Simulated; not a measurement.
**Ionisation energy and size from Ag to Xe, part 1 of 2**

How do ionisation energy and radius run along this set of elements? Each needs two runs, the species and its ion; the difference of their energies is the Δ-SCF value.

The numbers are computed with a radial shooting solver on a logarithmic mesh, Libxc functionals (non-relativistic Kohn-Sham, TPSS, spin-polarised, spherical densities, point nucleus; open shells are filled with parallel spins first), except any that are marked as measured or tabulated.

**The experiment to reproduce.**

From NIST Atomic Spectra Database: ionisation energy of Ag 7.57623 eV; ionisation energy of Cd 8.99382 eV; ionisation energy of In 5.78636 eV; ionisation energy of Sn 7.34392 eV; ionisation energy of Sb 8.60839 eV; ionisation energy of Te 9.00981 eV; ionisation energy of I 10.4512 eV; ionisation energy of Xe 12.1298 eV.

The runs below are set against these values where they give the same quantity.

**1. The system**

```
species : Ag, Cd, In, Sn, Sb, Te, I, Xe
runs    : 16, each species and its next ion
```

In the logs a row gives level, spin channel, occupation and eigenvalue; Etot, Ekin, Encl (electron-nucleus), Eh (Hartree) and Exc are energies, all in hartree; err is the last residual, it the number of iterations.

**2. Ag, [Kr] 4d10 5s1**

Settings of this run:

```text
Z 47
configuration [Kr] 4d10 5s1
relativity non-relativistic
functional tpss,tpss
spin polarised
nucleus point
```

Command:

```console
$ python run_ks.py task.json out
```

The same process makes all the runs of this session.

What it wrote:

```text
1s      1   1.0000        -902.38421389
2s      1   1.0000        -130.13558933
2p      1   3.0000        -121.01552961
3s      1   1.0000         -23.80716353
3p      1   3.0000         -20.12499376
3d      1   5.0000         -13.35288446
4s      1   1.0000          -3.24966554
4p      1   3.0000          -2.09732033
4d      1   5.0000          -0.29075774
5s      1   1.0000          -0.15432584
1s      2   1.0000        -902.38364651
2s      2   1.0000        -130.13582792
2p      2   3.0000        -121.01559768
3s      2   1.0000         -23.80685959
3p      2   3.0000         -20.12474128
3d      2   5.0000         -13.35289864
4s      2   1.0000          -3.25015128
4p      2   3.0000          -2.09727824
4d      2   5.0000          -0.28366021
5s      2   0.0000          -0.12194360
Etot -5199.8244780172745
Ekin 5197.623903462859
Encl -12383.413864202776
Eh 2132.0035627977404
Exc -146.03808007509795
err 1.4862732255630525e-06
it 12
```

Highest occupied level: 5s up at -4.199 eV.

Radial moments (bohr):

| level | occupation | energy (eV) | <r> | outermost maximum (interpolated) | 90 % within | nodes |
| --- | --- | --- | --- | --- | --- | --- |
| 4s down | 1 | -88.441 | 0.9440 | 0.850 | 1.37 | 3 |
| 4s up | 1 | -88.428 | 0.9443 | 0.849 | 1.37 | 3 |
| 4p up | 3 | -57.071 | 1.017 | 0.888 | 1.51 | 2 |
| 4p down | 3 | -57.070 | 1.015 | 0.889 | 1.50 | 2 |
| 4d up | 5 | -7.912 | 1.411 | 1.03 | 2.30 | 1 |
| 4d down | 5 | -7.719 | 1.387 | 1.02 | 2.25 | 1 |
| 5s up | 1 | -4.199 | 3.298 | 2.63 | 5.05 | 4 |
| 5s down | 0 | -3.318 | 3.381 | 2.64 | 5.21 | 4 |

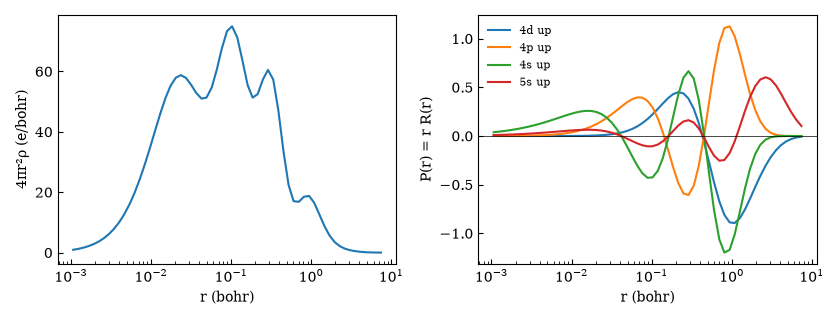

Left: shells in the radial density. Right: radial functions of the outer levels.

**3. Ag⁺, [Kr] 4d10**

Settings of this run:

```text
Z 47
configuration [Kr] 4d10
relativity non-relativistic
functional tpss,tpss
spin polarised
nucleus point
```

What it wrote:

```text
1s      1   1.0000        -902.67558544
2s      1   1.0000        -130.42369161
2p      1   3.0000        -121.30377227
3s      1   1.0000         -24.09631810
3p      1   3.0000         -20.41415555
3d      1   5.0000         -13.64185951
4s      1   1.0000          -3.54313759
4p      1   3.0000          -2.39153291
4d      1   5.0000          -0.57944525
1s      2   1.0000        -902.67558544
2s      2   1.0000        -130.42369161
2p      2   3.0000        -121.30377227
3s      2   1.0000         -24.09631810
3p      2   3.0000         -20.41415555
3d      2   5.0000         -13.64185951
4s      2   1.0000          -3.54313759
4p      2   3.0000          -2.39153291
4d      2   5.0000          -0.57944525
Etot -5199.563253610787
Ekin 5197.375180448735
Encl -12369.525254384389
Eh 2118.4723082909095
Exc -145.8854879660425
err 1.8536074157007066e-06
it 12
```

E(Ag⁺) − E(Ag) = 7.108 eV.

**4. Cd, [Kr] 4d10 5s2**

Settings of this run:

```text
Z 48
configuration [Kr] 4d10 5s2
relativity non-relativistic
functional tpss,tpss
spin polarised
nucleus point
```

What it wrote:

```text
1s      1   1.0000        -943.58843924
2s      1   1.0000        -137.12027254
2p      1   3.0000        -127.74592616
3s      1   1.0000         -25.51681048
3p      1   3.0000         -21.70222007
3d      1   5.0000         -14.67747859
4s      1   1.0000          -3.63330400
4p      1   3.0000          -2.41461698
4d      1   5.0000          -0.46570481
5s      1   1.0000          -0.19076754
1s      2   1.0000        -943.58843924
2s      2   1.0000        -137.12027254
2p      2   3.0000        -127.74592616
3s      2   1.0000         -25.51681048
3p      2   3.0000         -21.70222007
3d      2   5.0000         -14.67747859
4s      2   1.0000          -3.63330400
4p      2   3.0000          -2.41461698
4d      2   5.0000          -0.46570481
5s      2   1.0000          -0.19076754
Etot -5467.28531628413
Ekin 5465.026892259032
Encl -13014.848550494738
Eh 2233.5002610848114
Exc -150.9639191332353
err 2.438429994226686e-06
it 12
```

The top filled level is 5s, -5.191 eV.

**5. Cd⁺, [Kr] 4d10 5s1**

Settings of this run:

```text
Z 48
configuration [Kr] 4d10 5s1
relativity non-relativistic
functional tpss,tpss
spin polarised
nucleus point
```

What it wrote:

```text
1s      1   1.0000        -943.90104990
2s      1   1.0000        -137.42953705
2p      1   3.0000        -128.05544970
3s      1   1.0000         -25.82723715
3p      1   3.0000         -22.01263195
3d      1   5.0000         -14.98754886
4s      1   1.0000          -3.94616402
4p      1   3.0000          -2.72827380
4d      1   5.0000          -0.78039279
5s      1   1.0000          -0.46355778
1s      2   1.0000        -943.90017773
2s      2   1.0000        -137.42947409
2p      2   3.0000        -128.05522666
3s      2   1.0000         -25.82662517
3p      2   3.0000         -22.01203028
3d      2   5.0000         -14.98716559
4s      2   1.0000          -3.94516166
4p      2   3.0000          -2.72652467
4d      2   5.0000          -0.77166896
5s      2   0.0000          -0.42450442
Etot -5466.981277829585
Ekin 5464.74459964211
Encl -12999.70522989409
Eh 2218.7670014814394
Exc -150.78764905904382
err 2.249348317242835e-06
it 12
```

Ionisation energy of Cd: 8.273 eV.

**6. In, [Kr] 4d10 5s2 5p1**

Settings of this run:

```text
Z 49
configuration [Kr] 4d10 5s2 5p1
relativity non-relativistic
functional tpss,tpss
spin polarised
nucleus point
```

What it wrote:

```text
1s      1   1.0000        -985.80608698
2s      1   1.0000        -144.37204834
2p      1   3.0000        -134.74238635
3s      1   1.0000         -27.35995523
3p      1   3.0000         -23.41217511
3d      1   5.0000         -16.13350184
4s      1   1.0000          -4.10541115
4p      1   3.0000          -2.81903288
4d      1   5.0000          -0.72827050
5s      1   1.0000          -0.29216534
5p      1   1.0000          -0.10395677
1s      2   1.0000        -985.80568200
2s      2   1.0000        -144.37210639
2p      2   3.0000        -134.74220160
3s      2   1.0000         -27.35972488
3p      2   3.0000         -23.41187549
3d      2   5.0000         -16.13324782
4s      2   1.0000          -4.10479219
4p      2   3.0000          -2.81832957
4d      2   5.0000          -0.72560244
5s      2   1.0000          -0.26365173
5p      2   0.0000          -0.07771878
Etot -5742.322192905638
Ekin 5740.014362664337
Encl -13660.914643157736
Eh 2334.4677065028563
Exc -155.8896189150955
err 1.159239599678459e-06
it 12
```

The top filled level is 5p up, -2.829 eV.

**7. In⁺, [Kr] 4d10 5s2**

Settings of this run:

```text
Z 49
configuration [Kr] 4d10 5s2
relativity non-relativistic
functional tpss,tpss
spin polarised
nucleus point
```

What it wrote:

```text
1s      1   1.0000        -986.08217348
2s      1   1.0000        -144.64708115
2p      1   3.0000        -135.01745907
3s      1   1.0000         -27.63450454
3p      1   3.0000         -23.68670261
3d      1   5.0000         -16.40801200
4s      1   1.0000          -4.37947276
4p      1   3.0000          -3.09317466
4d      1   5.0000          -1.00094701
5s      1   1.0000          -0.51872025
1s      2   1.0000        -986.08217348
2s      2   1.0000        -144.64708115
2p      2   3.0000        -135.01745907
3s      2   1.0000         -27.63450454
3p      2   3.0000         -23.68670261
3d      2   5.0000         -16.40801200
4s      2   1.0000          -4.37947276
4p      2   3.0000          -3.09317466
4d      2   5.0000          -1.00094701
5s      2   1.0000          -0.51872025
Etot -5742.120130763091
Ekin 5739.827040948224
Encl -13647.424629270661
Eh 2321.192054753932
Exc -155.71459719458565
err 3.539874438913345e-06
it 12
```

Ionisation energy of In: 5.498 eV.

**8. Sn, [Kr] 4d10 5s2 5p2**

Settings of this run:

```text
Z 50
configuration [Kr] 4d10 5s2 5p2
relativity non-relativistic
functional tpss,tpss
spin polarised
nucleus point
```

What it wrote:

```text
1s      1   1.0000       -1028.96423200
2s      1   1.0000        -151.82014367
2p      1   3.0000        -141.93396812
3s      1   1.0000         -29.26426908
3p      1   3.0000         -25.18260973
3d      1   5.0000         -17.64911528
4s      1   1.0000          -4.59177551
4p      1   3.0000          -3.23612008
4d      1   5.0000          -1.00228652
5s      1   1.0000          -0.38172981
5p      1   2.0000          -0.15703656
1s      2   1.0000       -1028.96307881
2s      2   1.0000        -151.82005092
2p      2   3.0000        -141.93326080
3s      2   1.0000         -29.26353707
3p      2   3.0000         -25.18164567
3d      2   5.0000         -17.64817672
4s      2   1.0000          -4.58936717
4p      2   3.0000          -3.23353715
4d      2   5.0000          -0.99620520
5s      2   1.0000          -0.32556120
5p      2   0.0000          -0.10506109
Etot -6025.098816020013
Ekin 6022.740414091444
Encl -14325.334871301833
Eh 2438.3841434390647
Exc -160.88850224868946
err 3.7057077684468727e-06
it 10
```

The top filled level is 5p up, -4.273 eV.

**9. Sn⁺, [Kr] 4d10 5s2 5p1**

Settings of this run:

```text
Z 50
configuration [Kr] 4d10 5s2 5p1
relativity non-relativistic
functional tpss,tpss
spin polarised
nucleus point
```

What it wrote:

```text
1s      1   1.0000       -1029.26400206
2s      1   1.0000        -152.11874737
2p      1   3.0000        -142.23263419
3s      1   1.0000         -29.56222231
3p      1   3.0000         -25.48054016
3d      1   5.0000         -17.94703606
4s      1   1.0000          -4.88849463
4p      1   3.0000          -3.53281158
4d      1   5.0000          -1.29766394
5s      1   1.0000          -0.63834359
5p      1   1.0000          -0.39090534
1s      2   1.0000       -1029.26327142
2s      2   1.0000        -152.11869717
2p      2   3.0000        -142.23219254
3s      2   1.0000         -29.56176144
3p      2   3.0000         -25.47993345
3d      2   5.0000         -17.94644914
4s      2   1.0000          -4.88697710
4p      2   3.0000          -3.53115350
4d      2   5.0000          -1.29367175
5s      2   1.0000          -0.60238945
5p      2   0.0000          -0.35628520
Etot -6024.827285937536
Ekin 6022.484715558916
Encl -14310.378578534968
Eh 2423.727531200657
Exc -160.66095416213972
err 2.7108325926071985e-06
it 11
```

Ionisation energy of Sn: 7.389 eV.

(Continued in part 2 of 2.)

Run times: 16 timed runs behind this took 0.18 to 0.35 s of wall time each (median 0.21 s), on one thread (processor not recorded).
